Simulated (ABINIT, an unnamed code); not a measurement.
# CsH (Pm-3m): elastic constants by linear response

Aim: elastic and dielectric response of CsH (Pm-3m).

Method: DFT LDA, scalar-relativistic, plane waves, PseudoDojo norm-conserving pseudopotentials, in ABINIT 10.8.3.

**1. The structure**

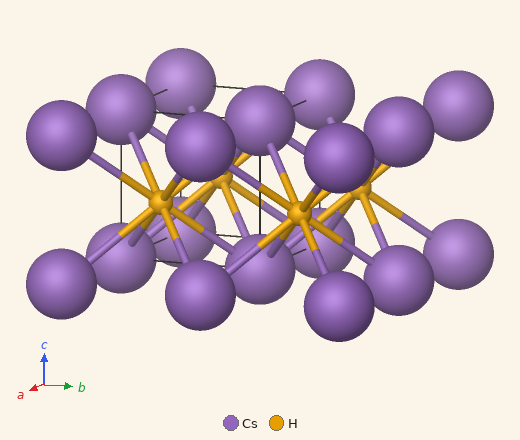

Start, viewed slightly off an axis; caesium purple, hydrogen orange. 2×2×1 cells are drawn. Some periodic images of atoms are drawn too.

**2. Relaxation**

The harmonic expansion starts where the forces on the atoms vanish, and stress shifts the frequencies, so cell and atoms are relaxed with tight thresholds.

The starting cell comes from a relaxation made beforehand in the unnamed code (LDA, PseudoDojo NC).

relax.abi reads:

```
# relaxation
ionmov 2
optcell 2
dilatmx 1.08
ntime 40
tolmxf 1.0d-05
tolvrs 1.0d-14
prtwf 0
prtden 0
chksymtnons 0

# basis, mesh and filling
ecut 31.0
ecutsm 0.5
ngkpt 6 6 6
nshiftk 1
shiftk 0.0 0.0 0.0
istwfk *1
occopt 1
nband 5
nstep 100
diemac 9.0
prtebands 0
prtgsr 0
useylm 1

# cell and atoms
acell 6.873381144 6.873381144 6.873381144
rprim 
    1.0 0.0 0.0
    0.0 1.0 0.0
    0.0 0.0 1.0
ntypat 2
znucl 55 1
natom 2
typat 1 2
xred 
    0.0 0.0 0.0
    0.5 0.5 0.5
pp_dirpath "./pseudo"
pseudos "Cs.upf, H.upf"
```

On the command line:

```console
$ OMP_NUM_THREADS=1 mpirun -n 2 abinit relax.abi > relax.log
```

Numbers of over 12 decimals in the logs are rounded to 6 here.

relax.abo, the main output file:

```text
[banners, grids, parts of the stress and lines that vanish by symmetry left out]
- input  file    -> relax.abi
- output file    -> relax.abo
- root for input  files -> relaxi
[...]
Symmetries : space group Pm -3 m (#221); Bravais cP (primitive cubic)
[...]
mpw =        3407          nfft =       64000          nkpt =          20
[...]
== DATASET  1 ==================================================================
[...]
cutoff_energies: {ecut:  31.0, pawecutdg:  -1.0, }
[...]
ETOT  1  -24.005970436834    -2.401E+01 2.878E-02 1.870E+02
 ETOT  2  -24.028898169451    -2.293E-02 1.897E-05 2.116E+00
 ETOT  3  -24.029416843875    -5.187E-04 5.549E-06 2.828E-01
 ETOT  4  -24.029437526792    -2.068E-05 8.754E-07 1.597E-04
 ETOT  5  -24.029437584584    -5.779E-08 1.262E-08 1.486E-05
[...]
At SCF step   12       vres2   =  9.69E-16 < tolvrs=  1.00E-14 =>converged.
[...]
sigma(1 1)=  3.16519575E-07  sigma(3 2)=  0.00000000E+00
  sigma(2 2)=  3.16519575E-07  sigma(3 1)=  0.00000000E+00
  sigma(3 3)=  3.16519575E-07  sigma(2 1)=  0.00000000E+00
[...]
convergence: {deltae: -5.400E-13, res2:  9.692E-16, residm:  5.765E-17, diffor: null, }
etotal    :  -2.40294376E+01
[...]
ETOT  1  -24.029437589834    -2.403E+01 2.564E-12 3.485E-06
[...]
At SCF step    7       vres2   =  9.01E-16 < tolvrs=  1.00E-14 =>converged.
[...]
sigma(1 1)=  2.98569742E-07  sigma(3 2)=  0.00000000E+00
  sigma(2 2)=  2.98569742E-07  sigma(3 1)=  0.00000000E+00
  sigma(3 3)=  2.98569742E-07  sigma(2 1)=  0.00000000E+00
[...]
convergence: {deltae: -1.705E-13, res2:  9.010E-16, residm:  1.200E-18, diffor: null, }
etotal    :  -2.40294376E+01
[...]
ETOT  1  -24.029437544585    -2.403E+01 8.088E-08 9.629E-04
[...]
ETOT  8  -24.029437613108    -2.771E-13 2.503E-17 7.898E-14
 ETOT  9  -24.029437613108    -2.771E-13 2.330E-18 3.295E-16
 At SCF step    9       vres2   =  3.29E-16 < tolvrs=  1.00E-14 =>converged.
[...]
sigma(1 1)=  1.13320919E-09  sigma(3 2)=  0.00000000E+00
  sigma(2 2)=  1.13320919E-09  sigma(3 1)=  0.00000000E+00
  sigma(3 3)=  1.13320919E-09  sigma(2 1)=  0.00000000E+00
[...]
convergence: {deltae: -2.771E-13, res2:  3.295E-16, residm:  2.330E-18, diffor: null, }
etotal    :  -2.40294376E+01
[...]
At Broyd/MD step   3, gradients are converged :
[...]
sigma(1 1)=  1.13320919E-09  sigma(3 2)=  0.00000000E+00
  sigma(2 2)=  1.13320919E-09  sigma(3 1)=  0.00000000E+00
  sigma(3 3)=  1.13320919E-09  sigma(2 1)=  0.00000000E+00
[...]
- sigma(1 1)=  3.33401654E-05  sigma(3 2)=  0.00000000E+00
- sigma(2 2)=  3.33401655E-05  sigma(3 1)=  0.00000000E+00
- sigma(3 3)=  3.33401654E-05  sigma(2 1)=  0.00000000E+00
[...]
fcart     -0.0000000000E+00 -0.0000000000E+00 -0.0000000000E+00
           strten      1.1332091892E-09  1.1332091910E-09  1.1332091892E-09
================================================================================

[key lines of the parts left out:]
pressure_GPa:  -3.3340E-05
Total energy (etotal) [Ha]= -2.40294376131084E+01
```

Wall time 15 s (2 MPI ranks of Arm Neoverse V2, shared host); 30 s of CPU time.

Little changed from the start: no atom moved by 0.005 Å and no cell edge by 0.1 %.

This step gave:

| Item | Value |
| --- | --- |
| volume per atom | 24.05 Å³ |
| pressure | -3.33e-5 GPa |

**3. Self-consistent run for the response**

First-order wavefunctions inherit every error of the ground state, hence the very tight tolvrs. The mesh is shifted off Γ, since shifted meshes converge sums over the zone faster. ecutsm smooths the kinetic energy at the cutoff, which the strain response needs since the basis changes with the cell.

gs.abi reads:

```
# ground state
tolvrs 1.0d-16
prtden 1
prtwf 1

# basis, mesh and filling
ecut 31.0
ecutsm 0.5
ngkpt 6 6 6
nshiftk 1
shiftk 0.5 0.5 0.5
istwfk *1
occopt 1
nband 5
nstep 100
diemac 9.0
prtebands 0
prtgsr 0
useylm 1

# cell and atoms
acell 6.872230803 6.872230803 6.872230803
rprim 
    1.0 0.0 0.0
    0.0 1.0 0.0
    0.0 0.0 1.0
ntypat 2
znucl 55 1
natom 2
typat 1 2
xred 
    0.0 0.0 0.0
    0.5 0.5 0.5
pp_dirpath "./pseudo"
pseudos "Cs.upf, H.upf"
```

On the command line:

```console
$ OMP_NUM_THREADS=1 mpirun -n 2 abinit gs.abi > gs.log
```

gs.abo, the main output file:

```text
[banners, grids, parts of the stress and lines that vanish by symmetry left out]
- input  file    -> gs.abi
- output file    -> gs.abo
- root for input  files -> gsi
[...]
Symmetries : space group Pm -3 m (#221); Bravais cP (primitive cubic)
[...]
mpw =        2689          nfft =       46656          nkpt =          10
[...]
== DATASET  1 ==================================================================
[...]
cutoff_energies: {ecut:  31.0, pawecutdg:  -1.0, }
[...]
ETOT  1  -24.002869222273    -2.400E+01 1.041E-02 1.391E+02
 ETOT  2  -24.028829896715    -2.596E-02 1.213E-05 1.836E+00
 ETOT  3  -24.029424499003    -5.946E-04 6.286E-06 1.976E-01
 ETOT  4  -24.029444059331    -1.956E-05 7.007E-07 1.126E-04
 ETOT  5  -24.029444115628    -5.630E-08 5.740E-09 7.927E-06
[...]
ETOT 14  -24.029444117807    -9.273E-13 4.025E-19 2.167E-16
 ETOT 15  -24.029444117807     3.055E-13 3.193E-20 5.792E-19
 At SCF step   15       vres2   =  5.79E-19 < tolvrs=  1.00E-16 =>converged.
[...]
sigma(1 1)= -2.30180205E-08  sigma(3 2)=  0.00000000E+00
  sigma(2 2)= -2.30180205E-08  sigma(3 1)=  0.00000000E+00
  sigma(3 3)= -2.30180205E-08  sigma(2 1)=  0.00000000E+00
[...]
convergence: {deltae:  3.055E-13, res2:  5.792E-19, residm:  3.193E-20, diffor: null, }
etotal    :  -2.40294441E+01
[...]
sigma(1 1)= -2.30180205E-08  sigma(3 2)=  0.00000000E+00
  sigma(2 2)= -2.30180205E-08  sigma(3 1)=  0.00000000E+00
  sigma(3 3)= -2.30180205E-08  sigma(2 1)=  0.00000000E+00
[...]
- sigma(1 1)= -6.77213545E-04  sigma(3 2)=  0.00000000E+00
- sigma(2 2)= -6.77213545E-04  sigma(3 1)=  0.00000000E+00
- sigma(3 3)= -6.77213545E-04  sigma(2 1)=  0.00000000E+00
[...]
fcart     -0.0000000000E+00 -0.0000000000E+00 -0.0000000000E+00
           strten     -2.3018020544E-08 -2.3018020540E-08 -2.3018020541E-08
================================================================================

[key lines of the parts left out:]
pressure_GPa:   6.7721E-04
```

Elapsed: 4.3 s, on 2 MPI ranks; 8.4 s of CPU time.

Numbers from this step:

| Property | Result |
| --- | --- |
| pressure | 6.77e-4 GPa |

The cell stands at 6.8e-4 GPa, close enough for phonons.

**4. Empty bands**

Empty bands on the ground state's density check that the gap assumed so far is there in this cell.

gap.abi reads:

```
# empty bands on the ground state's density
iscf -2
getden_filepath "gso_DEN"
tolwfr 1.0d-12
nbdbuf 2
prtwf 0

# basis, mesh and filling
ecut 31.0
ecutsm 0.5
ngkpt 6 6 6
nshiftk 1
shiftk 0.0 0.0 0.0
istwfk *1
occopt 1
nband 9
nstep 100
diemac 9.0
prtebands 0
prtgsr 0
useylm 1

# cell and atoms
acell 6.872230803 6.872230803 6.872230803
rprim 
    1.0 0.0 0.0
    0.0 1.0 0.0
    0.0 0.0 1.0
ntypat 2
znucl 55 1
natom 2
typat 1 2
xred 
    0.0 0.0 0.0
    0.5 0.5 0.5
pp_dirpath "./pseudo"
pseudos "Cs.upf, H.upf"
```

On the command line:

```console
$ OMP_NUM_THREADS=1 mpirun -n 2 abinit gap.abi > gap.log
```

gap.abo, the main output file:

```text
[banners, grids, parts of the stress and lines that vanish by symmetry left out]
- input  file    -> gap.abi
- output file    -> gap.abo
- root for input  files -> gapi
[...]
Symmetries : space group Pm -3 m (#221); Bravais cP (primitive cubic)
[...]
mpw =        2721          nfft =       46656          nkpt =          20
[...]
== DATASET  1 ==================================================================
[...]
cutoff_energies: {ecut:  31.0, pawecutdg:  -1.0, }
[...]
-outvars: echo values of variables after computation
            acell      6.8722308030E+00  6.8722308030E+00  6.8722308030E+00 Bohr
================================================================================
```

Elapsed: 6.5 s, on 2 MPI ranks.

This step gave:

- gap on the k-mesh: 2.420 eV

In this cell the gap on the mesh is 2.4 eV, direct, so fixed occupations hold.

**5. Linear response at Γ**

The derivative of the wavefunctions by k comes first, since the response to a field is built on it; then the field and the displacements that symmetry doesn't supply are solved at q = 0. Strain perturbations add the elastic tensor; with an inversion centre the piezoelectric one vanishes.

It reads the wavefunctions written in step 3.

dfpt_gamma.abi reads:

```
ndtset 2

# common to the responses
getwfk_filepath "gso_WFK"
kptopt 2
nqpt 1
qpt 0.0 0.0 0.0
asr 0
chneut 0

# d/dk
rfelfd1 2
rfdir1 1 1 1
iscf1 -3
tolwfr1 1.0d-20

# displacements, field, strain
rfphon2 1
rfatpol2 1 2
rfdir2 1 1 1
rfelfd2 3
getddk2 1
rfstrs2 3
tolvrs2 1.0d-10
prtwf2 0

# basis, mesh and filling
ecut 31.0
ecutsm 0.5
ngkpt 6 6 6
nshiftk 1
shiftk 0.5 0.5 0.5
istwfk *1
occopt 1
nband 5
nstep 100
diemac 9.0
prtebands 0
prtgsr 0
useylm 1

# cell and atoms
acell 6.872230803 6.872230803 6.872230803
rprim 
    1.0 0.0 0.0
    0.0 1.0 0.0
    0.0 0.0 1.0
ntypat 2
znucl 55 1
natom 2
typat 1 2
xred 
    0.0 0.0 0.0
    0.5 0.5 0.5
pp_dirpath "./pseudo"
pseudos "Cs.upf, H.upf"
```

On the command line:

```console
$ OMP_NUM_THREADS=1 mpirun -n 2 abinit dfpt_gamma.abi > dfpt_gamma.log
```

dfpt_gamma.abo, the main output file:

```text
[banners, grids, parts of the stress and lines that vanish by symmetry left out]
- input  file    -> dfpt_gamma.abi
- output file    -> dfpt_gamma.abo
- root for input  files -> dfpt_gammai
[...]
DATASET    1 : space group Pm -3 m (#221); Bravais cP (primitive cubic)
[...]
nfft =       46656          nkpt =         108
[...]
DATASET    2 : space group Pm -3 m (#221); Bravais cP (primitive cubic)
[...]
nfft =       46656          nkpt =         108
[...]
== DATASET  1 ==================================================================
[...]
cutoff_energies: {ecut:  31.0, pawecutdg:  -1.0, }
[...]
-  1.00000   1.00000  180309                  znucl, zion, pspdat
[...]
Perturbation : derivative vs k along direction   1
[...]
-ETOT  1  -9.503589     -9.504E+00 1.620E-02 0.000E+00
 ETOT  2  -9.509146     -5.557E-03 5.718E-04 0.000E+00
 ETOT  3  -9.509273     -1.270E-04 1.423E-05 0.000E+00
 ETOT  4  -9.509278     -4.625E-06 8.430E-07 0.000E+00
 ETOT  5  -9.509278     -2.271E-07 6.800E-08 0.000E+00
[...]
At SCF step   17   max residual=  9.97E-21 < tolwfr=  1.00E-20 =>converged.
[...]
Perturbation : derivative vs k along direction   2
[...]
-ETOT  1  -9.503703     -9.504E+00 1.620E-02 0.000E+00
[...]
At SCF step   17   max residual=  9.97E-21 < tolwfr=  1.00E-20 =>converged.
[...]
Perturbation : derivative vs k along direction   3
[...]
-ETOT  1  -9.503589     -9.504E+00 1.620E-02 0.000E+00
[...]
At SCF step   17   max residual=  9.97E-21 < tolwfr=  1.00E-20 =>converged.
[...]
1        1       1.3270494154   -0.0000000000
     1        2       0.0000000000    0.0000000000
     1        3       0.0000000000    0.0000000000
     2        1       0.0000000000    0.0000000000
     2        2       1.3270494154    0.0000000000
     2        3       0.0000000000    0.0000000000
     3        1       0.0000000000    0.0000000000
     3        2       0.0000000000    0.0000000000
     3        3       1.3270494154   -0.0000000000
[...]
== DATASET  2 ==================================================================
[...]
cutoff_energies: {ecut:  31.0, pawecutdg:  -1.0, }
[...]
Perturbation : displacement of atom   1   along direction   1
[...]
-ETOT  1  0.503099     -4.340E+02 2.214E+00 4.123E+01
[...]
At SCF step   10       vres2   =  1.72E-11 < tolvrs=  1.00E-10 =>converged.
[...]
Perturbation : displacement of atom   2   along direction   1
[...]
-ETOT  1  0.468064     -4.377E+01 4.014E-02 5.218E+02
[...]
At SCF step    9       vres2   =  5.57E-11 < tolvrs=  1.00E-10 =>converged.
[...]
Perturbation : homogeneous electric field along direction   1
[...]
-ETOT  1  -65.445335266839     -6.545E+01 5.407E-01 7.728E+03
[...]
At SCF step   11       vres2   =  1.04E-11 < tolvrs=  1.00E-10 =>converged.
[...]
-ETOT  1   4.097350     -1.778E+01 4.787E-01 1.281E+04
[...]
At SCF step   12       vres2   =  5.32E-12 < tolvrs=  1.00E-10 =>converged.
[...]
-ETOT  1   4.097614     -1.778E+01 4.787E-01 1.281E+04
[...]
-ETOT  1   4.097350     -1.778E+01 4.787E-01 1.281E+04
[...]
-ETOT  1  0.439568     -7.661E+00 3.976E-01 7.020E+02
[...]
-ETOT  1  0.439794     -7.660E+00 3.976E-01 7.022E+02
[...]
At SCF step   10       vres2   =  9.82E-13 < tolvrs=  1.00E-10 =>converged.
[...]
-ETOT  1  0.439568     -7.661E+00 3.976E-01 7.020E+02
[...]
ETOT  9  0.113929     -2.456E-11 2.371E-12 1.813E-10
 ETOT 10  0.113929     -1.799E-12 2.905E-13 9.445E-13
 At SCF step   10       vres2   =  9.45E-13 < tolvrs=  1.00E-10 =>converged.
[...]
Dielectric tensor, in cartesian coordinates,
[...]
1    4   1    4         4.2008165561        -0.0000000000
   1    4   2    4        -0.0000000000        -0.0000000000
   1    4   3    4        -0.0000000000        -0.0000000000
   2    4   1    4        -0.0000000000        -0.0000000000
   2    4   2    4         4.2008165561        -0.0000000000
   2    4   3    4        -0.0000000000        -0.0000000000
   3    4   1    4        -0.0000000000        -0.0000000000
   3    4   2    4        -0.0000000000        -0.0000000000
   3    4   3    4         4.2008165561        -0.0000000000
  Effective charges, in cartesian coordinates,
[...]
1    1   1    4         1.1615707867         0.0000000000
   2    1   1    4         0.0000000000         0.0000000000
   3    1   1    4         0.0000000000         0.0000000000
   1    2   1    4        -1.1616121332         0.0000000000
   2    2   1    4         0.0000000000         0.0000000000
[...]
Effective charges, in cartesian coordinates,
[...]
Rigid-atom elastic tensor , in cartesian coordinates,
[...]
Rigid-atom proper piezoelectric tensor, in cartesian coordinates,
[...]
2    4   2    6         0.0000000000         0.0000000000
   2    4   3    6         0.0000000000         0.0000000000
   3    4   1    5         0.0000000000         0.0000000000
   3    4   2    5         0.0000000000         0.0000000000
   3    4   3    5         0.0000000000         0.0000000000
   3    4   1    6         0.0000000000         0.0000000000
   3    4   2    6         0.0000000000         0.0000000000
   3    4   3    6         0.0000000000         0.0000000000
  Phonon wavevector (reduced coordinates) :  0.00000  0.00000  0.00000
 Phonon energies in Hartree :
[...]
Phonon frequencies in cm-1    :
-  6.986989E-02  6.987052E-02  6.987240E-02  4.174332E+02  4.174332E+02
-  4.174332E+02
  Phonon at Gamma, with non-analyticity in the
[...]
Phonon energies in Hartree :
[...]
Phonon frequencies in cm-1    :
-  6.986989E-02  6.987052E-02  6.987865E-02  4.174332E+02  4.174332E+02
-  7.090622E+02
  Phonon at Gamma, with non-analyticity in the
[...]
Phonon energies in Hartree :
[...]
Phonon frequencies in cm-1    :
-  6.986989E-02  6.987240E-02  6.987677E-02  4.174332E+02  4.174332E+02
-  7.090622E+02
  Phonon at Gamma, with non-analyticity in the
[...]
Phonon energies in Hartree :
[...]
Phonon frequencies in cm-1    :
-  6.987052E-02  6.987240E-02  6.987614E-02  4.174332E+02  4.174332E+02
-  7.090622E+02
[...]
fcart2     0.0000000000E+00  0.0000000000E+00  0.0000000000E+00
           strten2     0.0000000000E+00  0.0000000000E+00  0.0000000000E+00
================================================================================
```

Run time: 2.8 min. Hardware: 2 MPI ranks.

This step gave:

```
miss of the charge sum rule                                       : 4.13e-5 e
largest acoustic frequency at the zone centre before the sum rule : 0.07 cm⁻¹
highest optical zone-centre mode (no LO-TO term)                  : 417.4 cm⁻¹
lowest optical zone-centre mode                                   : 417.4 cm⁻¹
mean high-frequency dielectric constant                           : 4.201
largest Born charge in size (third of the trace)                  : 1.162 e
```

Born charge (rows field, columns displacement), before the sum rule (e), principal values of the symmetric part by kind of site:

```
atom  atoms with these values    low  middle   high   mean
 Cs1                        1   1.16    1.16   1.16   1.16
  H2                        1  -1.16   -1.16  -1.16  -1.16
```

In full for H2:

```
-1.16  0.00  0.00
 0.00 -1.16  0.00
 0.00  0.00 -1.16
```

High-frequency dielectric tensor:

```
4.20 0.00 0.00
0.00 4.20 0.00
0.00 0.00 4.20
```

The acoustic modes at Γ come out as far as 0.1 cm⁻¹ from zero, where they should vanish, a small numerical error; the Born charges miss their sum rule by 4.1e-5 e, which is good.

[end of part 1 of 3]

[Host names and launcher messages were left out of these logs when they were recorded.]

[Logs are printed without paths, hosts, clocks, repeated set-up lines and the standing remarks that a program may print on its own settings, such as how far it seeks lower states.]

[Hosts, paths, dates, database ids (printed as entryN), source tags and the programs' standing remarks are cut or masked in the printed files.]
